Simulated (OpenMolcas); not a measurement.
**Run report: CO, geometry relaxation (part 2 of 4)**

Continued. System: CO, SMILES [C-]#[O+]. Method: B3LYP/6-31G*, RKS (OpenMolcas 26.06). The geometry comes from this level: PBE0-D4/def2-TZVP.

Geometry of the input (Å):
```
C  0.4799  -0.1551  0.2472
O  -0.4799  0.1551  -0.2472
```

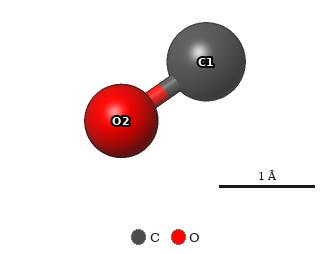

The starting structure (ball-and-stick view, seen at an oblique angle; atoms are numbered from 1 in the order of the input).

### Output, continued
```
       +----------------------------------+----------------------------------+
       +    Cartesian Displacements       +    Gradient in internals         +
       +  Value      Threshold Converged? +  Value      Threshold Converged? +
 +-----+----------------------------------+----------------------------------+
 + RMS + 1.4372E-02  1.2000E-03     No    + 5.2034E-02  3.0000E-04     No    +
 +-----+----------------------------------+----------------------------------+
 + Max + 1.4372E-02  1.8000E-03     No    + 3.6793E-02  4.5000E-04     No    +
 +-----+----------------------------------+----------------------------------+

 Convergence not reached yet!

*****************************************************************************************************************
*****************************************************************************************************************

++ Geometry section

********************************************************************************
  Geometrical information of the new structure
********************************************************************************

 *********************************************************
 * Nuclear coordinates for the next iteration / bohr     *
 *********************************************************
  ATOM              X               Y               Z
  C1               0.919159       -0.297065        0.473466
  O2              -0.919159        0.297065       -0.473466

 *********************************************************
 * Nuclear coordinates for the next iteration / angstrom *
 *********************************************************
  ATOM              X               Y               Z
  C1               0.486398       -0.157200        0.250547
  O2              -0.486398        0.157200       -0.250547

                    ***************************************
                    *    InterNuclear Distances / bohr    *
                    ***************************************

               1 C1            2 O2
    1 C1       0.000000
    2 O2       2.151531        0.000000

                    *******************************************
                    *    InterNuclear Distances / angstrom    *
                    *******************************************

               1 C1            2 O2
    1 C1       0.000000
    2 O2       1.138541        0.000000
--
--- Stop Module: slapaf /rc=_RC_CONTINUE_LOOP_ ---

>>> END DO

--- Start Module: seward ---
--- Stop Module: seward /rc=_RC_ALL_IS_WELL_ ---

--- Start Module: scf ---
--- Stop Module: scf /rc=_RC_ALL_IS_WELL_ ---

--- Start Module: slapaf ---
--- Stop Module: slapaf /rc=_RC_INVOKED_OTHER_MODULE_ ---

--- Start Module: alaska ---
 Rotational correction to the DFT gradient is turned off due to close-to-degeneracy problems!
--- Stop Module: alaska /rc=_RC_ALL_IS_WELL_ ---

--- Start Module: slapaf ---

**********************************************************************************************************************
*                                    Energy Statistics for Geometry Optimization                                     *
**********************************************************************************************************************
                       Energy     Grad      Grad              Step                 Estimated   Geom       Hessian
Iter      Energy       Change     Norm      Max    Element    Max     Element     Final Energy Update Update   Index
  1   -113.30895399  0.00000000 0.052034  0.036793 nrc001   0.028743  nrc001     -113.30948278 RS-RFO  None      0
  2   -113.30945237 -0.00049838 0.002042 -0.001444 nrc001  -0.001143  nrc001     -113.30945320 RS-RFO  BFGS      0

       +----------------------------------+----------------------------------+
       +    Cartesian Displacements       +    Gradient in internals         +
       +  Value      Threshold Converged? +  Value      Threshold Converged? +
 +-----+----------------------------------+----------------------------------+
 + RMS + 5.7153E-04  1.2000E-03     Yes   + 2.0415E-03  3.0000E-04     No    +
 +-----+----------------------------------+----------------------------------+
 + Max + 5.7153E-04  1.8000E-03     Yes   + 1.4436E-03  4.5000E-04     No    +
 +-----+----------------------------------+----------------------------------+

 Convergence not reached yet!

*****************************************************************************************************************
*****************************************************************************************************************

++ Geometry section

********************************************************************************
  Geometrical information of the new structure
********************************************************************************

 *********************************************************
 * Nuclear coordinates for the next iteration / bohr     *
 *********************************************************
  ATOM              X               Y               Z
  C1               0.918671       -0.296907        0.473214
  O2              -0.918671        0.296907       -0.473214

 *********************************************************
 * Nuclear coordinates for the next iteration / angstrom *
 *********************************************************
  ATOM              X               Y               Z
  C1               0.486140       -0.157117        0.250414
  O2              -0.486140        0.157117       -0.250414

--
--- Stop Module: slapaf /rc=_RC_CONTINUE_LOOP_ ---

>>> END DO

--- Start Module: seward ---
--- Stop Module: seward /rc=_RC_ALL_IS_WELL_ ---

--- Start Module: scf ---
--- Stop Module: scf /rc=_RC_ALL_IS_WELL_ ---

--- Start Module: slapaf ---
--- Stop Module: slapaf /rc=_RC_INVOKED_OTHER_MODULE_ ---

--- Start Module: alaska ---
 Rotational correction to the DFT gradient is turned off due to close-to-degeneracy problems!
--- Stop Module: alaska /rc=_RC_ALL_IS_WELL_ ---

--- Start Module: slapaf ---

**********************************************************************************************************************
*                                    Energy Statistics for Geometry Optimization                                     *
**********************************************************************************************************************
                       Energy     Grad      Grad              Step                 Estimated   Geom       Hessian
Iter      Energy       Change     Norm      Max    Element    Max     Element     Final Energy Update Update   Index
  1   -113.30895399  0.00000000 0.052034  0.036793 nrc001   0.028743  nrc001     -113.30948278 RS-RFO  None      0
  2   -113.30945237 -0.00049838 0.002042 -0.001444 nrc001  -0.001143  nrc001     -113.30945320 RS-RFO  BFGS      0
  3   -113.30945320 -0.00000082 0.000001  0.000001 nrc001   0.000001  nrc001     -113.30945320 RS-RFO  BFGS      0

       +----------------------------------+----------------------------------+
       +    Cartesian Displacements       +    Gradient in internals         +
       +  Value      Threshold Converged? +  Value      Threshold Converged? +
 +-----+----------------------------------+----------------------------------+
 + RMS + 3.8398E-07  1.2000E-03     Yes   + 1.3744E-06  3.0000E-04     Yes   +
 +-----+----------------------------------+----------------------------------+
 + Max + 3.8384E-07  1.8000E-03     Yes   + 9.7186E-07  4.5000E-04     Yes   +
 +-----+----------------------------------+----------------------------------+

 Geometry is converged in   3 iterations to a Minimum Structure

*****************************************************************************************************************
*****************************************************************************************************************

++ Geometry section

********************************************************************************
  Geometrical information of the final structure
********************************************************************************

  NOTE: on convergence the final predicted structure will be printed here.
  This is not identical to the structure printed in the head of the output.

 *********************************************************
 * Nuclear coordinates of the final structure / bohr     *
 *********************************************************
  ATOM              X               Y               Z
  C1               0.918671       -0.296907        0.473214
  O2              -0.918671        0.296907       -0.473214

 *********************************************************
 * Nuclear coordinates of the final structure / angstrom *
 *********************************************************
  ATOM              X               Y               Z
  C1               0.486140       -0.157117        0.250414
  O2              -0.486140        0.157117       -0.250414

                    ***************************************
                    *    InterNuclear Distances / bohr    *
                    ***************************************

               1 C1            2 O2
    1 C1       0.000000
    2 O2       2.150388        0.000000

                    *******************************************
                    *    InterNuclear Distances / angstrom    *
                    *******************************************

               1 C1            2 O2
    1 C1       0.000000
    2 O2       1.137936        0.000000
--
--- Stop Module: slapaf /rc=_RC_INVOKED_OTHER_MODULE_ ---

--- Start Module: last_energy ---

                                            &LAST_ENERGY

                       available to each process: 1.9 GB of memory, 1 thread

    Geometry read from RUNFILE

               SEWARD will generate:
                  Multipole Moment integrals up to order  2
                  Kinetic Energy integrals
                  Nuclear Attraction integrals (point charge)
                  One-Electron Hamiltonian integrals
                  Velocity integrals
                  Orbital angular momentum around ( -0.1294   0.0418  -0.0667 )
                  Velocity quadrupole around ( -0.1311   0.0424  -0.0675 )
                  Two-Electron Repulsion integrals

                   Integrals are discarded if absolute value <: 1.00E-14
                   Integral cutoff threshold is set to       <: 1.00E-16

            Nuclear Potential Energy             22.32155079 au

      Basis set specifications :
      Symmetry species         a
      Basis functions           30

 ###############################################################################
 ###     Minimized-density-differences option turned off!                    ###
 ###############################################################################
++    Input section:
      --------------

      Header of the integral files:

      Cartesian coordinates in angstrom:
      -----------------------------------------------------
      No.  Label        X            Y            Z
      -----------------------------------------------------
       1   C1         0.48613983  -0.15711666   0.25041418
       2   O2        -0.48613983   0.15711666  -0.25041418
      -----------------------------------------------------
      Nuclear repulsion energy =   22.32155079
--

++    Orbital specifications:
      -----------------------

      Symmetry species               1
                                     a
      Frozen orbitals                0
      Occupied orbitals              7
      Secondary orbitals            23
      Deleted orbitals               0
      Total number of orbitals      30
      Number of basis functions     30
--

      Molecular charge                           0.000

      Numerical integration parameters
      --------------------------------
      Radial quadrature type:                         MHL
      Size of radial grid:                            75
      Lebedev angular grid:                           29
      Angular grid pruned with the crowding factor:  3.00E+00
                                 and fading factor:  6.00E+00
      Screening threshold for integral computation:   1.00E-11
      Radial quadrature accuracy:                     1.00E-25
      Maximum batch size:                             128
      AO values are stored on disk
      The same grid will be used for all iterations.

      DFT functional specifications
      -----------------------------
      Using Libxc version: 6.2.2
      Please cite the following reference:
      S. Lehtola, C. Steigemann, M. J.T. Oliveira, and M. A.L. Marques.,  SoftwareX 7, 1–5 (2018) doi:10.1016/j.softx.2017.11.002

      * B3LYP

++    Optimization specifications:
      ----------------------------
```

Timing: the OpenMolcas run behind this (2 atoms in its input) needed 13 s on one thread of Intel Xeon Platinum 8375C (Ice Lake). The command was `pymolcas mol.input > mol.log`. The host was shared with other jobs, which can slow a run.
